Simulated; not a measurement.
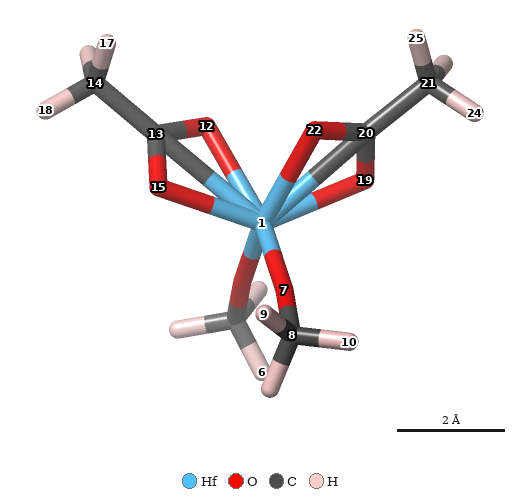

The input geometry (stick view, seen at a tilt; atoms are numbered from 1 in the order of the input). Sticks mark near contacts.

## Run report: C6H12HfO6 (charge +1), single-point calculation

C6H12HfO6 (cis-Hf(OMe)2(OAc)2), charge +1, multiplicity 2, computed with UKS PBE0-D4/def2-TZVP.

The geometry comes from this level: r2SCAN-D4/def2-SVP.

## Input
```yaml
crystal:
  periodic: [false, false, false]
  atoms:
    - {symbol: Hf, position_ang: [0.311000, -0.007154, 0.336555]}
    - {symbol: O, position_ang: [0.164766, -0.603332, 2.163364]}
    - {symbol: C, position_ang: [0.018727, -1.188962, 3.414271]}
    - {symbol: H, position_ang: [-0.644895, -2.071287, 3.366114]}
    - {symbol: H, position_ang: [-0.420398, -0.472239, 4.132290]}
    - {symbol: H, position_ang: [0.995506, -1.515769, 3.815785]}
    - {symbol: O, position_ang: [2.142300, 0.564717, 0.150337]}
    - {symbol: C, position_ang: [3.396872, 1.141225, -0.000444]}
    - {symbol: H, position_ang: [3.336958, 2.078703, -0.582454]}
    - {symbol: H, position_ang: [4.081057, 0.454661, -0.532268]}
    - {symbol: H, position_ang: [3.847180, 1.375035, 0.981862]}
    - {symbol: O, position_ang: [-1.953315, 0.195838, 0.123114]}
    - {symbol: C, position_ang: [-1.824191, 1.452071, 0.137005]}
    - {symbol: C, position_ang: [-2.988566, 2.366146, -0.063383]}
    - {symbol: O, position_ang: [-0.644474, 1.942959, 0.292025]}
    - {symbol: H, position_ang: [-3.924977, 1.861453, 0.204397]}
    - {symbol: H, position_ang: [-3.028891, 2.634589, -1.131726]}
    - {symbol: H, position_ang: [-2.852379, 3.292767, 0.509423]}
    - {symbol: O, position_ang: [0.227155, -1.935407, -0.656147]}
    - {symbol: C, position_ang: [0.059487, -1.421599, -1.824857]}
    - {symbol: C, position_ang: [-0.073947, -2.318770, -3.011982]}
    - {symbol: O, position_ang: [0.034519, -0.163719, -1.928579]}
    - {symbol: H, position_ang: [-0.732396, -3.163963, -2.768857]}
    - {symbol: H, position_ang: [0.918898, -2.735489, -3.245550]}
    - {symbol: H, position_ang: [-0.445983, -1.762473, -3.880283]}
basis:
  gaussian: {orbitals: def2-TZVP, fitting: {mean_field: def2-universal-jkfit}}
total_charge: 1
magnetization: {spin_polarized: true, initial_magnetization: 1}
hamiltonian: {xc: pbe0, dispersion: d4}
scf: {omitted_lower_state_checks: [starts]}
output: {orbitals: {seedname: orbitals}}
```

Run on 2 CPU threads, shared host.

Command:
```bash
dft run in.yaml --threads 2 --pin off --events-out ev --progress --plain --max-ram 22528MiB --backend cuda --devices 0, --max-vram 18GiB
```

## Log
```
Functional definition: PBE0
  name "PBE0"
  cite "Adamo & Barone, J. Chem. Phys. 110, 6158 (1999) doi:10.1063/1.478522"
  cite "Perdew, Burke & Ernzerhof, Phys. Rev. Lett. 77, 3865 (1996) doi:10.1103/PhysRevLett.77.3865"
  parent pbe
  parameter a = 0.25
  parameter kappa = 0.804
  parameter beta = 0.06672455060314922
  exchange = (1 - a)*pbe_x(kappa = kappa, mu = beta*pi^2/3) + a*exact_x
  correlation = pbe_c(beta = beta)
these checks for a lower state are left out or cut short: starts
1355 factors; integrals over basis functions are off by at most 8.7e-1 eV
mean field evaluation 1: about -19964.5636 eV, gradient 8.9e1 eV
mean field evaluation 2: about -19919.7375 eV, gradient 1.4e2 eV
mean field evaluation 4: about -19992.3344 eV, gradient 8.5e0 eV
mean field evaluation 8: about -19992.6283 eV, gradient 8.9e-1 eV
mean field evaluation 16: about -19992.6292 eV, gradient 1.2e-2 eV
mean field evaluation 32: about -19992.6292 eV, gradient 3.3e-5 eV
mean field -19992.62916836 eV, -734.7155704465 hartree, gradient 1.1e-5 eV, S^2 0.767540; 0 other end points of the search recorded, 0 dependent functions left out
reference -19992.62921926 eV, -734.7155723169 hartree; 54, 53 occupied and 430, 431 virtual orbitals, 1355 factors
Total energy: -19993.10117355 eV, -734.7329163172 hartree
Checks for a lower state left out: starts
```

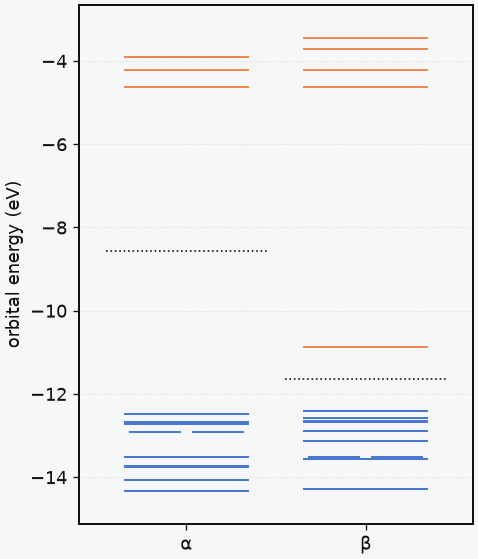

Orbital energies near the frontier for α and β spins; the dotted line parts filled from empty levels, and levels within 0.02 eV of each other stand side by side. α: highest filled −12.48 eV, lowest empty −4.64 eV, 7.84 eV apart; β: highest filled −12.40 eV, lowest empty −10.88 eV, 1.52 eV apart.

## Key numbers

- outcome: converged
- total energy: −19993.1012 eV
- mean-field energy: −19992.6292 eV
- dispersion energy: −0.4720 eV
- ⟨S²⟩: 0.768
- SCF solution under orbital rotations: stable
- HOMO (either spin): −12.40 eV
- LUMO (either spin): −10.88 eV
- wall time: 4.5 s (CPU time 6.4 s)
- peak memory: 1.2 GiB

Hardware used: one NVIDIA H100 GPU, with 2 threads of AMD EPYC 7R13. The machine and GPU were shared with other jobs. The program was a development build.
